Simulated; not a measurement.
# Run report: Ge, nudged elastic band (part 1 of 3)

System: Ge (defect cell, 33 atoms in the cell).
Method: DFT PBE, scalar-relativistic, plane waves, PAW, no spin polarisation.

The structure derives from an entry of the Crystallography Open Database.

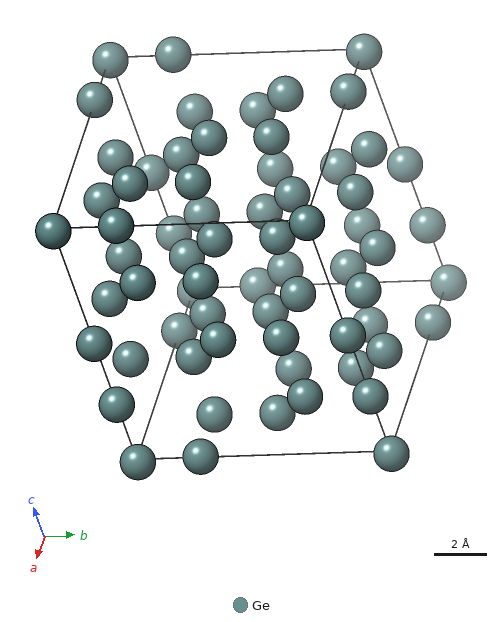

Fig. 1: The input geometry (spheres-only view of the cell of the calculation, seen at an oblique angle).

### Input
```yaml
crystal:
  lattice:
    - [5.7610728661, -5.7610728661, -5.7610728661]
    - [-5.7610728661, 5.7610728661, -5.7610728661]
    - [5.7610728661, 5.7610728661, 5.7610728661]
  atoms:
    - { symbol: Ge, position: [0.7450858922, -0.0001182024, 0.2451191163] }
    - { symbol: Ge, position: [0.7449281198, 0.7448342143, 0.5000392238] }
    - { symbol: Ge, position: [0.4998344009, 0.2500010092, 0.2499963529] }
    - { symbol: Ge, position: [0.7499361113, 0.4999884146, 0.7500772815] }
    - { symbol: Ge, position: [0.4877784387, 3.99931e-05, 0.4999958887] }
    - { symbol: Ge, position: [0.7500125886, 0.2500760327, -9.22734e-05] }
    - { symbol: Ge, position: [0.5000045509, 0.7499709894, 0.7499514653] }
    - { symbol: Ge, position: [0.2501067661, 0.4999844205, 0.2500748746] }
    - { symbol: Ge, position: [0.2548246374, 0.254815595, 0.5000036471] }
    - { symbol: Ge, position: [0.5119940131, 0.5122301408, 0.0119844412] }
    - { symbol: Ge, position: [1.0000730743, 0.7448685753, 0.2450448304] }
    - { symbol: Ge, position: [0.2549849562, -0.0002143735, 0.7549522271] }
    - { symbol: Ge, position: [0.2500320731, 0.7501128855, 3.69858e-05] }
    - { symbol: Ge, position: [-0.0003256639, 0.486850881, 0.4998583225] }
    - { symbol: Ge, position: [-3.24979e-05, 0.2548204731, 0.754897735] }
    - { symbol: Ge, position: [8.3971e-06, 0.0001853406, -0.0120231342] }
    - { symbol: Ge, position: [0.7471396652, 0.2496563396, 0.2471623509] }
    - { symbol: Ge, position: [0.7364212593, 2.29653e-05, 0.4999546956] }
    - { symbol: Ge, position: [0.4975004274, 0.4974732799, 0.2497334757] }
    - { symbol: Ge, position: [0.7476845921, 0.7476643158, 0.7502979197] }
    - { symbol: Ge, position: [0.5024020929, 0.2524481707, 0.5000264008] }
    - { symbol: Ge, position: [0.7497877914, 0.4975577352, -0.0024128584] }
    - { symbol: Ge, position: [0.5025761, -1.0092e-06, 0.7523894362] }
    - { symbol: Ge, position: [0.2502077641, 0.7475496133, 0.2475752026] }
    - { symbol: Ge, position: [0.2523989615, 0.5023714146, 0.5000197889] }
    - { symbol: Ge, position: [0.497500304, 0.7500669775, -0.0024953753] }
    - { symbol: Ge, position: [-0.0001277869, -7.54009e-05, 0.2365569977] }
    - { symbol: Ge, position: [0.2632935933, 0.2632979303, 0.763380482] }
    - { symbol: Ge, position: [0.2522524937, 2.9769e-06, 0.002473022] }
    - { symbol: Ge, position: [-5.58528e-05, 0.735637447, 0.4999621808] }
    - { symbol: Ge, position: [-4.5509e-06, 0.5024610752, 0.7526478386] }
    - { symbol: Ge, position: [2.12672e-05, 0.2525316953, 0.0025021242] }
    - { symbol: Ge, position: [-0.0004220263, -0.0013334827, 0.4999126706] }
basis:
  ecutwfc: 420
  xc_grid: 2
kpoints:
  mp_grid: { grid: [3, 3, 3], shift: [0.0, 0.0, 0.0] }
hamiltonian:
  xc: pbe
scf:
  occupations: { method: gaussian, width: 0.1 }
output:
  forces: true
neb:
  images: 5
  f_tol: 0.05
  max_iterations: 70
  order_check: false
  final_atoms:
    - { symbol: Ge, position: [0.735637447, -0.0143247338, 0.2356932998] }
    - { symbol: Ge, position: [0.7476643158, 0.747366396, 0.4999797236] }
    - { symbol: Ge, position: [0.4975577352, 0.2499705935, 0.2477699437] }
    - { symbol: Ge, position: [0.7500669775, 0.5025623527, 0.7525666735] }
    - { symbol: Ge, position: [0.4974732799, -0.0022601958, 0.4999728525] }
    - { symbol: Ge, position: [0.7475496133, 0.2499744107, -0.0026581508] }
    - { symbol: Ge, position: [0.5023714146, 0.7523516257, 0.749972453] }
    - { symbol: Ge, position: [0.2524481707, 0.5024217699, 0.2500460778] }
    - { symbol: Ge, position: [0.2632979303, 0.2499174483, 0.500004337] }
    - { symbol: Ge, position: [0.5024610752, 0.4998132366, 0.0024656261] }
    - { symbol: Ge, position: [1.0000029769, 0.7475299549, 0.2477504832] }
    - { symbol: Ge, position: [0.2525316953, 2.95711e-05, 0.7525104281] }
    - { symbol: Ge, position: [0.2496563396, 0.7524939887, 0.0025166743] }
    - { symbol: Ge, position: [-7.54009e-05, 0.5133676014, 0.500052386] }
    - { symbol: Ge, position: [2.29653e-05, 0.2500682698, 0.763601706] }
    - { symbol: Ge, position: [-1.0092e-06, -0.0023904454, -0.0025771093] }
    - { symbol: Ge, position: [0.7448685753, 0.249823745, 0.244795501] }
    - { symbol: Ge, position: [0.7448342143, -0.0052050095, 0.4999060945] }
    - { symbol: Ge, position: [0.4999884146, 0.4999111331, 0.2500523034] }
    - { symbol: Ge, position: [0.7499709894, 0.7500195241, 0.7499664385] }
    - { symbol: Ge, position: [0.5122301408, 0.2502456996, 0.5002361277] }
    - { symbol: Ge, position: [0.7501128855, 0.5000758997, 8.08124e-05] }
    - { symbol: Ge, position: [0.4999844205, -9.0454e-05, 0.7498776544] }
    - { symbol: Ge, position: [0.2500010092, 0.7500046564, 0.2501666083] }
    - { symbol: Ge, position: [0.254815595, 0.5048119478, 0.4999909576] }
    - { symbol: Ge, position: [0.486850881, 0.7369925585, -0.012823455] }
    - { symbol: Ge, position: [-0.0002143735, -0.0051666006, 0.2448006703] }
    - { symbol: Ge, position: [0.2548204731, 0.2499227381, 0.7548529709] }
    - { symbol: Ge, position: [0.2500760327, 0.0001683061, 6.34441e-05] }
    - { symbol: Ge, position: [0.0001853406, 0.7622084747, 0.5001769435] }
    - { symbol: Ge, position: [-0.0001182024, 0.5047626814, 0.7547959055] }
    - { symbol: Ge, position: [3.99931e-05, 0.2500441044, 0.0122615544] }
    - { symbol: Ge, position: [-0.0013334827, 0.2487538467, 0.4990885436] }
```

Machine: 4 threads of Intel Xeon @ 2.50GHz (Skylake/Cascade Lake), 32 GiB of memory available, shared host.

Launched with:
```bash
dft run input.yaml --threads 4 --pin off --max-ram 10240MiB --backend cpu --events-out ev --progress --plain --runs-dir out
```

### Log
```
Warning: neb: disabling space-group detection — the band's intermediate images generally break the endpoint symmetry, so no spatial operation reduces the k-mesh or symmetrises the density, except that a semilocal band can use its path's symmetry ahead of convergence; time reversal is kept, so that k and −k are solved as one point where they differ and the mesh holds both, and exact exchange and, on two spinor components, a DFT+U term hold to it where the run has them: on two components no moment then forms, and a state that bears one, which a typed moment (crystal.atoms[].spin; refused beside efield: under a hybrid functional) reaches, can lie lower, under hf by electronvolts; crystal.symmetry.detect: false (a key that needs symmetry detection or time reversal refuses this as the deck is read) with time_reversal: false beside it drops time reversal too
Engine: dft, x86_64-unknown-linux-gnu
Pseudopotentials: kind: paw
Pseudopotential: Ge, paw, valence charge 14, recommended cutoff 420 eV (normal), Ge.paw
Functional definition: PBE
  parameter kappa = 0.804
  parameter beta = 0.06672455060314922
  exchange = pbe_x(kappa = kappa, mu = beta*pi^2/3)
  correlation = pbe_c(beta = beta)
NEB image 0
Crystal: 33 atoms, lattice volume = 764.839 Å³
Basis set: ecut = 420 eV, 14915 PW (Γ), exchange–correlation on 144×144×144 points (8 copies of the dense FFT grid, shifted against one another)
Bands: 278, of which v1, the nominal top of the filled ones, is band 231 counted from 1 (230 counted from 0)
Symmetry: 1 space group operations
k-points: 14 of 27 (time reversal used)
Non-local potential: Ge, projectors of the file, l = 0: 2, l = 1: 2, l = 2: 3, l = 3: 1
PAW form: soft (Blöchl's): semilocal exchange-correlation on the pseudo side does not see the compensation charge
PAW one-centre angular grid: Ge, 590 points (default); XC on 64 Gauss nodes
Initial density: superposition of atomic densities (neutral atoms: chi_scale 0, normalization atom), corrected by the library's trained network
Initial wavefunctions: pseudopotential atomic-orbital guess
Functional: x = pbe(κ = 0.804, μ = 0.2195149727645171), c = pbe(β = 0.06672455060314922)
SCF iter   1: F=—  HF=-141731.143230 eV  |F-HF|=—  |Δ(HF+E_count)|=         —  Δρ=1.98e-3  dr2=4.36e-2  ethr=1.77e-3  ⟨swp⟩=6.0  Hψ=13828  notcnv=0
preconditioner: auto → LDOS  [metal: Δε(μ)=0.025 eV  Ē_g=22.279 eV  σ=0.100 eV  W_gap=0.14  n_scr=200 (ndim 8)  ℏωp=28.9 eV  f_vac=0.083  D(μ)=13.34/eV (n_scr^D=78)  β→1.0]
SCF iter   2: F=—  HF=-141731.139476 eV  |F-HF|=—  |Δ(HF+E_count)|=   3.75e-3  Δρ=1.42e-3  dr2=1.07e-2  ethr=9.44e-6  ⟨swp⟩=2.0  Hψ=7723  notcnv=0  defer=10
SCF iter   3: F=—  HF=-141731.130266 eV  |F-HF|=—  |Δ(HF+E_count)|=   9.21e-3  Δρ=4.69e-4  dr2=1.41e-3  ethr=2.32e-6  ⟨swp⟩=2.0  Hψ=6655  notcnv=0  defer=10
SCF iter   4: F=—  HF=-141731.129623 eV  |F-HF|=—  |Δ(HF+E_count)|=   6.43e-4  Δρ=1.77e-4  dr2=2.81e-4  ethr=3.05e-7  ⟨swp⟩=2.0  Hψ=6655  notcnv=0  defer=10
SCF iter   5: F=—  HF=-141731.129611 eV  |F-HF|=—  |Δ(HF+E_count)|=   1.17e-5  Δρ=5.26e-5  dr2=2.42e-5  ethr=6.07e-8  ⟨swp⟩=2.0  Hψ=6671  notcnv=0  defer=10
SCF iter   6: F=—  HF=-141731.129427 eV  |F-HF|=—  |Δ(HF+E_count)|=   1.84e-4  Δρ=1.19e-5  dr2=4.84e-6  ethr=5.24e-9  ⟨swp⟩=2.0  Hψ=6598  notcnv=0  defer=10
SCF iter   7: F=—  HF=-141731.129426 eV  |F-HF|=—  |Δ(HF+E_count)|=   5.56e-7  Δρ=5.79e-6  dr2=6.83e-7  ethr=1.05e-9  ⟨swp⟩=2.0  Hψ=6671  notcnv=0  defer=10
SCF iter   8: F=—  HF=-141731.129426 eV  |F-HF|=—  |Δ(HF+E_count)|=   1.07e-7  Δρ=3.00e-6  dr2=2.69e-7  ethr=1.48e-10  ⟨swp⟩=2.0  Hψ=6655  notcnv=0  defer=10
SCF iter   9: F=-141731.129426 eV  HF=-141731.129426 eV  |F-HF|=8.41e-9  |Δ(HF+E_count)|=   5.20e-8  Δρ=7.91e-7  dr2=7.24e-9  ethr=2.16e-11  ⟨swp⟩=2.0  Hψ=11550  notcnv=0
SCF 1 converged in 9 iterations: F = -141731.129426 eV  dr2 = 7.24e-9
  greatest PAW one-centre occupation: 0.998 electrons in one spin orbital (limit 2), on the Ge atom at site 32 (counted from 0), in its partial waves of l = 2
NSCF: frozen V_eff on 14 k-points
NEB image 6
SCF iter   1: F=—  HF=-141731.143208 eV  |F-HF|=—  |Δ(HF+E_count)|=         —  Δρ=1.98e-3  dr2=4.36e-2  ethr=1.77e-3  ⟨swp⟩=6.0  Hψ=13854  notcnv=0
SCF iter   2: F=—  HF=-141731.139517 eV  |F-HF|=—  |Δ(HF+E_count)|=   3.69e-3  Δρ=1.42e-3  dr2=1.08e-2  ethr=9.44e-6  ⟨swp⟩=2.0  Hψ=7723  notcnv=0  defer=5
SCF iter   3: F=—  HF=-141731.130266 eV  |F-HF|=—  |Δ(HF+E_count)|=   9.25e-3  Δρ=4.68e-4  dr2=1.41e-3  ethr=2.33e-6  ⟨swp⟩=2.0  Hψ=6655  notcnv=0  defer=5
SCF iter   4: F=—  HF=-141731.129623 eV  |F-HF|=—  |Δ(HF+E_count)|=   6.42e-4  Δρ=1.77e-4  dr2=2.80e-4  ethr=3.04e-7  ⟨swp⟩=2.0  Hψ=6655  notcnv=0  defer=5
SCF iter   5: F=—  HF=-141731.129608 eV  |F-HF|=—  |Δ(HF+E_count)|=   1.50e-5  Δρ=5.25e-5  dr2=2.42e-5  ethr=6.06e-8  ⟨swp⟩=2.0  Hψ=6672  notcnv=0  defer=5
SCF iter   6: F=—  HF=-141731.129427 eV  |F-HF|=—  |Δ(HF+E_count)|=   1.82e-4  Δρ=1.19e-5  dr2=4.84e-6  ethr=5.23e-9  ⟨swp⟩=2.0  Hψ=6598  notcnv=0  defer=5
SCF iter   7: F=—  HF=-141731.129426 eV  |F-HF|=—  |Δ(HF+E_count)|=   5.60e-7  Δρ=5.80e-6  dr2=6.85e-7  ethr=1.05e-9  ⟨swp⟩=2.0  Hψ=6671  notcnv=0  defer=5
SCF iter   8: F=—  HF=-141731.129426 eV  |F-HF|=—  |Δ(HF+E_count)|=   1.07e-7  Δρ=3.01e-6  dr2=2.71e-7  ethr=1.48e-10  ⟨swp⟩=2.0  Hψ=6655  notcnv=0  defer=5
SCF iter   9: F=-141731.129426 eV  HF=-141731.129426 eV  |F-HF|=8.35e-9  |Δ(HF+E_count)|=   5.26e-8  Δρ=7.89e-7  dr2=7.26e-9  ethr=2.16e-11  ⟨swp⟩=2.0  Hψ=11552  notcnv=0
SCF 2 converged in 9 iterations: F = -141731.129426 eV  dr2 = 7.26e-9
[... from here on the iterations of each SCF are left out, up to the last one ...]
NSCF: frozen V_eff on 14 k-points
NEB end point (image 0): max|allowed force component| = 1.552e-2 eV/Å (the criterion of neb.relax_end_points is 1.000e-2)
NEB end point (image 6): max|allowed force component| = 1.552e-2 eV/Å (the criterion of neb.relax_end_points is 1.000e-2)
NEB image 1
preconditioner: auto → LDOS  [metal: Δε(μ)=0.056 eV  Ē_g=22.289 eV  σ=0.100 eV  W_gap=0.29  n_scr=200 (ndim 8)  ℏωp=28.9 eV  f_vac=0.083  D(μ)=10.33/eV (n_scr^D=54)  β→1.0]
SCF 3 converged in 9 iterations: F = -141730.904806 eV  dr2 = 7.53e-8
NEB image 2
preconditioner: auto → LDOS  [insulator: Δε(μ)=0.096 eV  Ē_g=22.302 eV  σ=0.100 eV  W_gap=0.50  n_scr=200 (ndim 8)  ℏωp=28.9 eV  f_vac=0.082  D(μ)=6.40/eV (n_scr^D=18)  ε∞_Penn≈2.7  β→1.0]
SCF 4 converged in 10 iterations: F = -141730.568961 eV  dr2 = 2.17e-8
NEB image 3
preconditioner: auto → Resta (q_TF=auto, 2.508 Å⁻¹)  ε∞=2.7  [insulator: Δε(μ)=0.252 eV  Ē_g=22.308 eV  σ=0.100 eV  W_gap=0.79  n_scr=200 (ndim 8)  ℏωp=28.9 eV  f_vac=0.082  D(μ)=2.10/eV (n_scr^D=0)  ε∞_Penn≈2.7]
preconditioner: auto → LDOS  [insulator: Δε(μ)=0.132 eV  Ē_g=22.287 eV  σ=0.100 eV  W_gap=0.64  n_scr=200 (ndim 8)  ℏωp=28.9 eV  f_vac=0.080  D(μ)=4.48/eV (n_scr^D=12)  ε∞_Penn≈2.7  β→1.0]
SCF 5 converged in 9 iterations: F = -141730.424701 eV  dr2 = 1.96e-8
NEB image 4
preconditioner: auto → LDOS  [insulator: Δε(μ)=0.101 eV  Ē_g=22.302 eV  σ=0.100 eV  W_gap=0.53  n_scr=200 (ndim 8)  ℏωp=28.9 eV  f_vac=0.082  D(μ)=6.12/eV (n_scr^D=18)  ε∞_Penn≈2.7  β→1.0]
SCF 6 converged in 10 iterations: F = -141730.568249 eV  dr2 = 1.91e-8
NEB image 5
preconditioner: auto → LDOS  [metal: Δε(μ)=0.069 eV  Ē_g=22.290 eV  σ=0.100 eV  W_gap=0.35  n_scr=200 (ndim 8)  ℏωp=28.9 eV  f_vac=0.083  D(μ)=10.09/eV (n_scr^D=54)  β→1.0]
SCF 7 converged in 9 iterations: F = -141730.902613 eV  dr2 = 9.13e-8
NEB iter   1: max|band force component| = 1.241e0 eV/Å  barrier→ = 0.7047 eV  barrier← = 0.7047 eV  Δτ_max = 0.0992 Å  (65 SCF iters)
NEB image 1
Initial density: handed on by an earlier stage of this run
Initial wavefunctions: those handed on with the density
preconditioner: auto → LDOS  [metal: Δε(μ)=0.016 eV  Ē_g=22.286 eV  σ=0.100 eV  W_gap=0.09  n_scr=200 (ndim 8)  ℏωp=28.9 eV  f_vac=0.070  D(μ)=12.78/eV (n_scr^D=78)  β→1.0]
SCF 8 converged in 8 iterations: F = -141731.040452 eV  dr2 = 7.22e-8
NEB image 2
preconditioner: auto → LDOS  [metal: Δε(μ)=0.040 eV  Ē_g=22.292 eV  σ=0.100 eV  W_gap=0.22  n_scr=200 (ndim 8)  ℏωp=28.9 eV  f_vac=0.071  D(μ)=7.81/eV (n_scr^D=42)  β→1.0]
SCF 9 converged in 9 iterations: F = -141730.889572 eV  dr2 = 2.19e-8
NEB image 3
preconditioner: auto → LDOS  [insulator: Δε(μ)=0.096 eV  Ē_g=22.298 eV  σ=0.100 eV  W_gap=0.50  n_scr=200 (ndim 8)  ℏωp=28.9 eV  f_vac=0.071  D(μ)=6.33/eV (n_scr^D=18)  ε∞_Penn≈2.7  β→1.0]
SCF 10 converged in 8 iterations: F = -141730.795343 eV  dr2 = 5.17e-8
NEB image 4
preconditioner: auto → LDOS  [metal: Δε(μ)=0.038 eV  Ē_g=22.292 eV  σ=0.100 eV  W_gap=0.21  n_scr=200 (ndim 8)  ℏωp=28.9 eV  f_vac=0.071  D(μ)=7.75/eV (n_scr^D=42)  β→1.0]
SCF 11 converged in 9 iterations: F = -141730.884169 eV  dr2 = 1.88e-8
NEB image 5
preconditioner: auto → LDOS  [metal: Δε(μ)=0.054 eV  Ē_g=22.289 eV  σ=0.100 eV  W_gap=0.28  n_scr=200 (ndim 8)  ℏωp=28.9 eV  f_vac=0.070  D(μ)=12.66/eV (n_scr^D=78)  β→1.0]
SCF 12 converged in 8 iterations: F = -141731.034579 eV  dr2 = 6.53e-8
NEB iter   2: max|band force component| = 2.297e-1 eV/Å  barrier→ = 0.3341 eV  barrier← = 0.3341 eV  CI = image 3  Δτ_max = 0.0283 Å  (42 SCF iters)
NEB image 1
preconditioner: auto → LDOS  [metal: Δε(μ)=0.007 eV  Ē_g=22.279 eV  σ=0.100 eV  W_gap=0.04  n_scr=200 (ndim 8)  ℏωp=28.9 eV  f_vac=0.070  D(μ)=12.44/eV (n_scr^D=54)  β→1.0]
SCF 13 converged in 8 iterations: F = -141731.052103 eV  dr2 = 1.53e-8
NEB image 2
preconditioner: auto → LDOS  [metal: Δε(μ)=0.022 eV  Ē_g=22.288 eV  σ=0.100 eV  W_gap=0.12  n_scr=200 (ndim 8)  ℏωp=28.9 eV  f_vac=0.070  D(μ)=7.51/eV (n_scr^D=18)  β→1.0]
SCF 14 converged in 8 iterations: F = -141730.911078 eV  dr2 = 3.88e-8
NEB image 3
preconditioner: auto → LDOS  [metal: Δε(μ)=0.090 eV  Ē_g=22.294 eV  σ=0.100 eV  W_gap=0.48  n_scr=200 (ndim 8)  ℏωp=28.9 eV  f_vac=0.071  D(μ)=6.60/eV (n_scr^D=18)  β→1.0]
SCF 15 converged in 7 iterations: F = -141730.803107 eV  dr2 = 2.53e-8
NEB image 4
preconditioner: auto → LDOS  [metal: Δε(μ)=0.022 eV  Ē_g=22.288 eV  σ=0.100 eV  W_gap=0.12  n_scr=200 (ndim 8)  ℏωp=28.9 eV  f_vac=0.070  D(μ)=7.50/eV (n_scr^D=18)  β→1.0]
SCF 16 converged in 8 iterations: F = -141730.908726 eV  dr2 = 5.39e-8
NEB image 5
preconditioner: auto → LDOS  [metal: Δε(μ)=0.021 eV  Ē_g=22.280 eV  σ=0.100 eV  W_gap=0.12  n_scr=200 (ndim 8)  ℏωp=28.9 eV  f_vac=0.070  D(μ)=12.30/eV (n_scr^D=54)  β→1.0]
SCF 17 converged in 8 iterations: F = -141731.048623 eV  dr2 = 1.35e-8
NEB iter   3: max|band force component| = 6.287e-2 eV/Å  barrier→ = 0.3263 eV  barrier← = 0.3263 eV  CI = image 3  Δτ_max = 0.0188 Å  (39 SCF iters)
NEB image 1
preconditioner: auto → LDOS  [metal: Δε(μ)=0.012 eV  Ē_g=22.279 eV  σ=0.100 eV  W_gap=0.07  n_scr=200 (ndim 8)  ℏωp=28.9 eV  f_vac=0.070  D(μ)=12.33/eV (n_scr^D=54)  β→1.0]
SCF 18 converged in 8 iterations: F = -141731.056903 eV  dr2 = 8.62e-9
NEB image 2
preconditioner: auto → LDOS  [metal: Δε(μ)=0.079 eV  Ē_g=22.294 eV  σ=0.100 eV  W_gap=0.37  n_scr=200 (ndim 8)  ℏωp=28.9 eV  f_vac=0.071  D(μ)=7.36/eV (n_scr^D=18)  β→1.0]
SCF 19 converged in 7 iterations: F = -141730.916676 eV  dr2 = 7.46e-8
NEB image 3
preconditioner: auto → LDOS  [metal: Δε(μ)=0.090 eV  Ē_g=22.294 eV  σ=0.100 eV  W_gap=0.48  n_scr=200 (ndim 8)  ℏωp=28.9 eV  f_vac=0.071  D(μ)=6.63/eV (n_scr^D=18)  β→1.0]
SCF 20 converged in 6 iterations: F = -141730.803566 eV  dr2 = 1.83e-8
NEB image 4
preconditioner: auto → LDOS  [metal: Δε(μ)=0.077 eV  Ē_g=22.294 eV  σ=0.100 eV  W_gap=0.36  n_scr=200 (ndim 8)  ℏωp=28.9 eV  f_vac=0.071  D(μ)=7.38/eV (n_scr^D=18)  β→1.0]
SCF 21 converged in 7 iterations: F = -141730.914522 eV  dr2 = 5.60e-8
NEB image 5
iter 1 solved again at ethr=4.63e-7 eV; its pass at ethr=3.10e-3 eV (dr2=2.14e-3 eV) is discarded
SCF iter   1: F=—  HF=-141731.054167 eV  |F-HF|=—  |Δ(HF+E_count)|=         —  Δρ=7.31e-4  dr2=2.26e-3  ethr=4.63e-7  ⟨swp⟩=2.0  Hψ=13117  notcnv=0
preconditioner: auto → LDOS  [metal: Δε(μ)=0.025 eV  Ē_g=22.280 eV  σ=0.100 eV  W_gap=0.14  n_scr=200 (ndim 8)  ℏωp=28.9 eV  f_vac=0.070  D(μ)=12.19/eV (n_scr^D=54)  β→1.0]
SCF iter   2: F=—  HF=-141731.054085 eV  |F-HF|=—  |Δ(HF+E_count)|=   8.19e-5  Δρ=1.24e-4  dr2=3.53e-4  ethr=4.63e-7  ⟨swp⟩=2.0  Hψ=4825  notcnv=0
SCF iter   3: F=—  HF=-141731.054044 eV  |F-HF|=—  |Δ(HF+E_count)|=   4.09e-5  Δρ=6.95e-5  dr2=8.43e-5  ethr=7.63e-8  ⟨swp⟩=2.0  Hψ=7142  notcnv=0
SCF iter   4: F=—  HF=-141731.053841 eV  |F-HF|=—  |Δ(HF+E_count)|=   2.03e-4  Δρ=3.52e-5  dr2=3.31e-5  ethr=1.83e-8  ⟨swp⟩=2.0  Hψ=7135  notcnv=0
SCF iter   5: F=—  HF=-141731.053838 eV  |F-HF|=—  |Δ(HF+E_count)|=   2.52e-6  Δρ=2.58e-5  dr2=1.24e-5  ethr=7.16e-9  ⟨swp⟩=2.0  Hψ=7129  notcnv=0
SCF iter   6: F=—  HF=-141731.053836 eV  |F-HF|=—  |Δ(HF+E_count)|=   2.49e-6  Δρ=9.38e-6  dr2=2.44e-6  ethr=2.69e-9  ⟨swp⟩=2.0  Hψ=7132  notcnv=0
SCF iter   7: F=-141731.053835 eV  HF=-141731.053835 eV  |F-HF|=4.18e-8  |Δ(HF+E_count)|=   4.23e-7  Δρ=2.46e-6  dr2=9.32e-8  ethr=2.16e-11  ⟨swp⟩=3.0  Hψ=14987  notcnv=0
SCF 22 converged in 7 iterations: F = -141731.053835 eV  dr2 = 9.32e-8
NEB image 1
NSCF: frozen V_eff on 14 k-points
NEB image 2
NSCF: frozen V_eff on 14 k-points
NEB image 4
NSCF: frozen V_eff on 14 k-points
NEB image 5
NSCF: frozen V_eff on 14 k-points
NEB image 3
NSCF: frozen V_eff on 14 k-points
the band table was solved once a step of the walk had ended and its energy, with any forces and stress, was formed, with the checks that follow a solve (10911 applications of the Hamiltonian). They found nothing against the state; the energy, forces and stress were not computed again (output.eigenvalues in the input reference)
NEB iter   4: max|band force component| = 1.067e-2 eV/Å  barrier→ = 0.3259 eV  barrier← = 0.3259 eV  CI = image 3  Δτ_max = 0.0000 Å  (35 SCF iters)
```

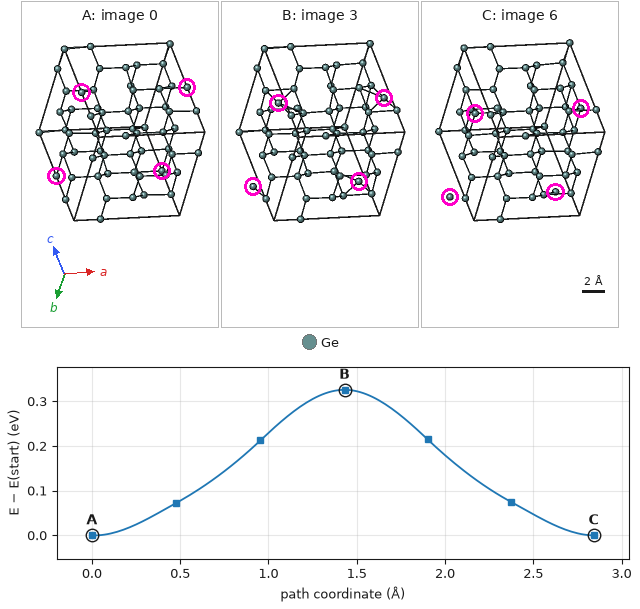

Fig. 2: Images of the last band (counted from 0; ball-and-stick, simulation cell, seen at an oblique angle), with the moving atom and its periodic copies ringed, above the energy along the path; the line is a cubic interpolation that uses the forces. The highest image is number 3, 0.326 eV above the start and 0.326 eV above the end (the climbing image); start and end have the same energy. The path is 2.84 Å long, and Ge33 moves most (2.50 Å). The band converged in 4 iterations.
